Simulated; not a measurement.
# PbF2: an energy map of one atom

The task, for PbF2: map the energy of atom 2 (F) over a plane.

Computed with an electronic-structure code (DFT PBE, scalar-relativistic, plane waves, PAW, unless a step's input says otherwise).

## Step 1: Starting point

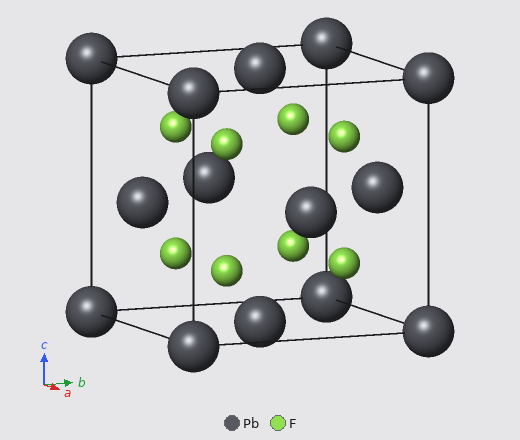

Start, viewed slightly off an axis; lead dark grey, fluorine green. Atoms on the faces are drawn again on the opposite ones. The cell drawn here is the conventional one.

As a file:

```
Pb F
1.0
     0.00000    2.96985    2.96985
     2.96985    0.00000    2.96985
     2.96985    2.96985    0.00000
Pb F
1 2
Direct
  0.00000 0.00000 0.00000
  0.25000 0.25000 0.25000
  0.75000 0.75000 0.75000
```

The cell is taken as given, not relaxed at this level.

## Step 2: The undisturbed cell

input.yaml reads:

```yaml
crystal:
  lattice:
    - [0.0, 2.96985, 2.96985]
    - [2.96985, 0.0, 2.96985]
    - [2.96985, 2.96985, 0.0]
  atoms:
    - { symbol: Pb, position: [0.0, 0.0, 0.0] }
    - { symbol: F, position: [0.25, 0.25, 0.25] }
    - { symbol: F, position: [0.75, 0.75, 0.75] }
basis:
  ecutwfc: 420
kpoints:
  mp_grid: { grid: [8, 8, 8] }
hamiltonian:
  xc: pbe
scf:
  occupations: { method: gaussian, width: 0.05 }
output:
  forces: true
  stress: true
  eigenvalues: true
  write_density: true
  write_potential: true
  elf: true
  volumetric_format: npy
```

On the command line:

```console
$ dft run input.yaml --threads 1 --pin off --max-ram 2560MiB --backend cpu --events-out ev --progress --plain --runs-dir out
```

Log:

```text
Warning: RAYON_NUM_THREADS=1 ignored (pool sized by the plan → 1); use --threads N
Engine: dft, aarch64-unknown-linux-gnu
Pseudopotentials: kind: paw
Pseudopotential: Pb, paw, valence charge 14, recommended cutoff 420 eV (normal), Pb.paw
Pseudopotential: F, paw, valence charge 7, recommended cutoff 420 eV (normal), F.paw
Functional definition: PBE
  parameter kappa = 0.804
  parameter beta = 0.06672455060314922
  exchange = pbe_x(kappa = kappa, mu = beta*pi^2/3)
  correlation = pbe_c(beta = beta)
Crystal: 3 atoms, lattice volume = 52.388 Å³
Basis set: ecut = 420 eV, 965 PW (Γ), exchange–correlation on 60×60×60 points (8 copies of the dense FFT grid, shifted against one another)
Bands: 18, of which v1, the nominal top of the filled ones, is band 14 counted from 1 (13 counted from 0)
Symmetry: 48 space group operations
Space group: Fm-3m (ITA 225), of the structure as read, at distance tolerance 3.7e-5 Å
k-points: 29 of 512
Non-local potential: Pb, projectors of the file, l = 0: 2, l = 1: 2, l = 2: 2, l = 3: 2
Non-local potential: F, projectors of the file, l = 0: 2, l = 1: 2, l = 2: 1
PAW form: soft (Blöchl's): semilocal exchange-correlation on the pseudo side does not see the compensation charge
PAW one-centre angular grid: Pb, 590 points (default); XC on 64 Gauss nodes
PAW one-centre angular grid: F, 110 points (default); XC on 64 Gauss nodes
Initial density: superposition of atomic densities (neutral atoms: chi_scale 0, normalization atom), corrected by the library's trained network
Initial wavefunctions: pseudopotential atomic-orbital guess
Functional: x = pbe(κ = 0.804, μ = 0.2195149727645171), c = pbe(β = 0.06672455060314922)
SCF iter   1: F=—  HF=-13524.701689 eV  |F-HF|=—  |Δ(HF+E_count)|=         —  Δρ=4.62e-4  dr2=4.68e-5  ethr=1.77e-3  ⟨swp⟩=6.0  Hψ=2645  notcnv=0
preconditioner: auto → none  [insulator: Δε(μ)=4.417 eV  Ē_g=17.134 eV  σ=0.050 eV  W_gap=1.00  n_scr=14 (ndim 8)  ℏωp=27.1 eV  f_vac=0.132  D(μ)=0.00/eV (n_scr^D=0)  ε∞_Penn≈3.5]
SCF iter   2: F=—  HF=-13524.700930 eV  |F-HF|=—  |Δ(HF+E_count)|=   7.59e-4  Δρ=4.17e-4  dr2=3.58e-5  ethr=1.67e-7  ⟨swp⟩=3.3  Hψ=1444  notcnv=0
SCF iter   3: F=—  HF=-13524.700958 eV  |F-HF|=—  |Δ(HF+E_count)|=   2.82e-5  Δρ=1.97e-4  dr2=4.82e-6  ethr=1.28e-7  ⟨swp⟩=2.1  Hψ=725  notcnv=0
SCF iter   4: F=—  HF=-13524.701002 eV  |F-HF|=—  |Δ(HF+E_count)|=   4.39e-5  Δρ=8.07e-5  dr2=1.73e-6  ethr=1.72e-8  ⟨swp⟩=2.0  Hψ=893  notcnv=0
SCF iter   5: F=—  HF=-13524.701005 eV  |F-HF|=—  |Δ(HF+E_count)|=   2.80e-6  Δρ=3.34e-5  dr2=3.29e-7  ethr=6.17e-9  ⟨swp⟩=2.0  Hψ=928  notcnv=0
SCF iter   6: F=-13524.701005 eV  HF=-13524.701005 eV  |F-HF|=4.03e-9  |Δ(HF+E_count)|=   1.37e-7  Δρ=3.47e-6  dr2=2.08e-9  ethr=3.57e-10  ⟨swp⟩=8.9  Hψ=3495  notcnv=0
SCF 1 converged in 6 iterations: F = -13524.701005 eV  dr2 = 2.08e-9
SCF converged after 6 iterations
Free energy (F): -13524.701005 eV
Harris-Foulkes:  -13524.701005 eV  (|F-HF|=4.03e-9)
Internal energy: -13524.701005 eV  (E = F + TS)
E sigma→0 (E₀):  -13524.701005 eV
Fermi energy:    7.143700 eV
--- Per-component energies (eV) ---
  E_band       = -124.924715
  E_kinetic    = 698.425648
  E_local      = -2260.885314  (includes V_loc(G=0)·N_el)
  E_nonlocal   = 496.977742
  E_hartree    = 868.689987
  E_xc         = -381.783291
  E_vxc        = -338.320807  (∫ρ·V_xc dr)
  E_paw        = -10801.708110  (= ΣΔE_a)
  E_vpaw       = -458.506125  (= ΣTr[D̂ρ^β])
  E_aug_tail   = 0.004114  (compensation charges beyond the density's cutoff)
  E_ewald      = -2144.421781
  E_smearing   = -0.000000  (= −TS)
  E_closure    = 0.000000  (closes the sum)
  Σ components = -13524.701005   (vs F -13524.701005, Δ=0.00e0)
--- Forces (eV/Å), atoms counted from 1 ---
  atom   1  Pb    -0.00000000     0.00000000    -0.00000000
  atom   2  F      0.00000000    -0.00000000     0.00000000
  atom   3  F     -0.00000000    -0.00000000    -0.00000000
  max |Σ_I F_I| component: 2.31e-17 eV/Å
--- Stress (GPa, compression-positive) ---
        2.198148       0.000000      -0.000000
        0.000000       2.198148      -0.000000
       -0.000000      -0.000000       2.198148
  P = ⅓ Tr σ = 2.1981 GPa (21.981 kbar)
--- Band table (eV; the first three rows and the last of 29) ---
  k-point 0: bands = ["-16.1192", "-15.5121", "-9.5039", "-9.5039", "-9.5039", "-9.4488", "-9.4488", "0.2990", "2.4926", "2.4926", "2.4926", "2.9855", "2.9855", "2.9855", "11.7035", "11.7035", "11.7035", "15.5627"]
  k-point 1: bands = ["-16.0899", "-15.5388", "-9.4979", "-9.4979", "-9.4728", "-9.4487", "-9.4487", "0.0414", "2.3659", "2.4616", "2.4616", "2.9607", "2.9607", "3.3891", "11.1740", "11.8291", "11.8291", "16.4611"]
  k-point 2: bands = ["-16.0125", "-15.6080", "-9.4886", "-9.4886", "-9.4431", "-9.4431", "-9.3994", "-0.4404", "2.1849", "2.3899", "2.3899", "2.9012", "2.9012", "4.0967", "10.4499", "12.1366", "12.1366", "17.7737"]
  k-point 28: bands = ["-15.7934", "-15.7934", "-9.4688", "-9.4393", "-9.4186", "-9.3512", "-9.3512", "-1.4053", "1.2575", "2.2906", "2.2906", "3.3421", "3.4630", "4.9333", "10.9841", "10.9841", "12.4109", "15.1000"]
```

Wall time 2.1 s (1 thread of Arm Neoverse V1, shared host); peak memory 0.31 GiB.

Axes a, b and c in the maps are those of this run's conventional cell (a, b, c = 5.940, 5.940, 5.940 Å).

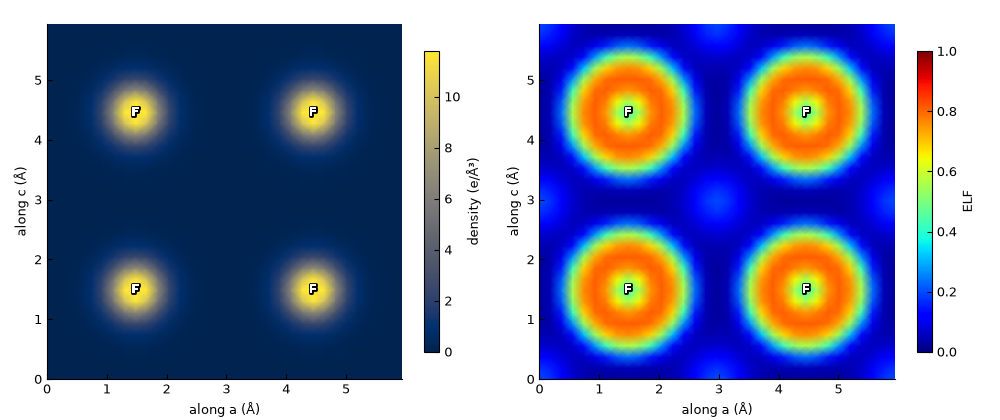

Density (left) and ELF (right) in a lattice plane of the grid's cell (edges 5.94 and 5.94 Å, at 0.250 of the third edge), which holds F. Only atoms in the plane are labelled. Both are smooth fields of the valence electrons: close to the nuclei they are not physical.

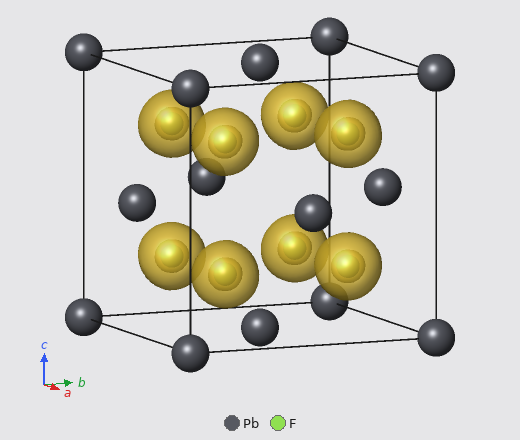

Surface of ELF = 0.75, drawn in one cell.

Outside the cores ELF peaks at 0.81 in the shell around F, 0.6 Å from F.

Reference values: F = -13524.7010 eV; pressure 2.20 GPa; largest force 0.000 eV/Å; gap on the mesh 4.42 eV.

## Step 3: Setting up an energy map of one atom

Atom 2 (F) is moved by p along (1.000, 0.000, 0.000) and q along (0.000, 1.000, 0.000) (Å), all else fixed; its images in the other cells move with it. Points alike by symmetry are run once.

## Step 4: p = -0.200, q = -0.200

Changes to input.yaml since step 2:

```diff
@@ -7,3 +7,3 @@
     - { symbol: Pb, position: [0.0, 0.0, 0.0] }
-    - { symbol: F, position: [0.25, 0.25, 0.25] }
+    - { symbol: F, position: [0.25, 0.25, 0.1826565315] }
     - { symbol: F, position: [0.75, 0.75, 0.75] }
```

On the command line:

```console
$ dft run input.yaml --threads 1 --pin off --max-ram 2560MiB --backend cpu --events-out ev --progress --plain --runs-dir out
```

Log, cut to the lines that bear on the results:

```text
Warning: RAYON_NUM_THREADS=1 ignored (pool sized by the plan → 1); use --threads N
[...]
[... 4 set-up lines as earlier in the session ...]
[...]
Crystal: 3 atoms, lattice volume = 52.388 Å³
Basis set: ecut = 420 eV, 965 PW (Γ), exchange–correlation on 60×60×60 points (8 copies of the dense FFT grid, shifted against one another)
Bands: 18, of which v1, the nominal top of the filled ones, is band 14 counted from 1 (13 counted from 0)
Symmetry: 2 space group operations
Space group: Cm (ITA 8), of the structure as read, at distance tolerance 3.7e-5 Å
k-points: 150 of 512 (time reversal used)
[...]
SCF iter   1: F=—  HF=-13524.594603 eV  |F-HF|=—  |Δ(HF+E_count)|=         —  Δρ=8.07e-4  dr2=1.82e-4  ethr=1.77e-3  ⟨swp⟩=6.0  Hψ=13905  notcnv=0
[...]
SCF iter   6: F=-13524.593917 eV  HF=-13524.593917 eV  |F-HF|=8.05e-8  |Δ(HF+E_count)|=   1.94e-7  Δρ=1.59e-5  dr2=6.39e-8  ethr=3.57e-10  ⟨swp⟩=9.5  Hψ=19271  notcnv=0
[...]
SCF converged after 6 iterations
Free energy (F): -13524.593917 eV
[...]
E sigma→0 (E₀):  -13524.593917 eV
Fermi energy:    7.268795 eV
[...]
--- Forces (eV/Å), atoms counted from 1 ---
  atom   1  Pb    -0.19759091    -0.19759091    -0.16175303
  atom   2  F      0.56145214     0.56145214     0.22592870
  atom   3  F     -0.36384045    -0.36384045    -0.06417765
[...]
--- Stress (GPa, compression-positive) ---
        3.523559       0.571659       1.988994
        0.571659       3.523559       1.988994
        1.988995       1.988995       3.217776
  P = ⅓ Tr σ = 3.4216 GPa (34.216 kbar)
--- Band table (eV; the first three rows and the last of 150) ---
  k-point 0: bands = ["-16.1743", "-15.5208", "-9.4998", "-9.4960", "-9.4610", "-9.4230", "-9.4198", "0.3134", "2.3789", "2.4394", "2.4998", "2.8121", "3.0753", "3.1299", "11.4626", "11.6591", "12.3070", "15.4916"]
[...]
```

It took 17 s on 1 thread of Arm Neoverse V1, shared host; peak memory 0.42 GiB.

The maps below are laid out on this run's own conventional cell (a, b, c = 7.275, 4.200, 4.200 Å).

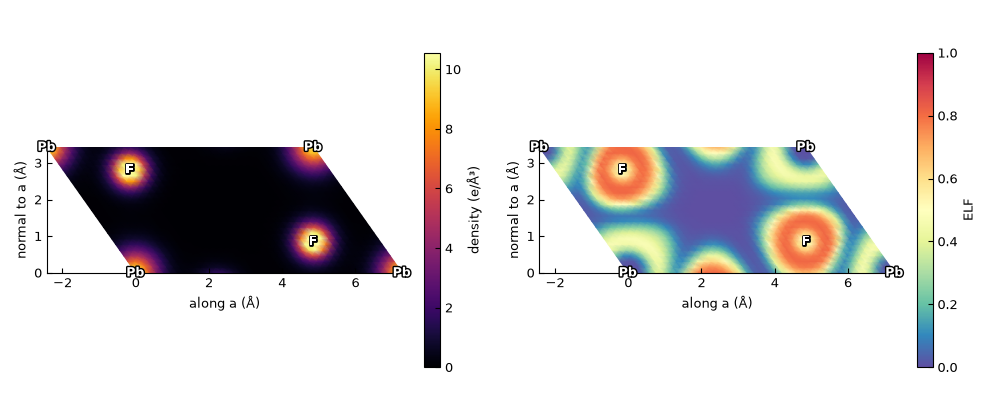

Density (left) and ELF (right) in a lattice plane of the grid's cell (edges 7.27 and 4.20 Å, at 0.000 of the third edge), which holds Pb and F. Only atoms in the plane are labelled; the density scale stops at 10.56 e/Å³. Both are smooth fields of the valence electrons: close to the nuclei they are not physical.

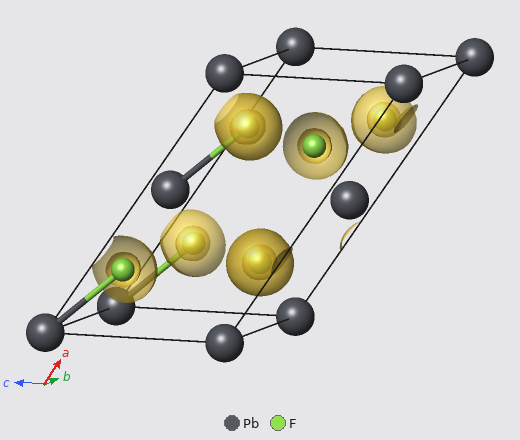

Surface of ELF = 0.76, drawn in one cell.

Outside the cores ELF peaks at 0.82 in the shell around F, 0.5 Å from F.

(Continued in part 2 of 2.)
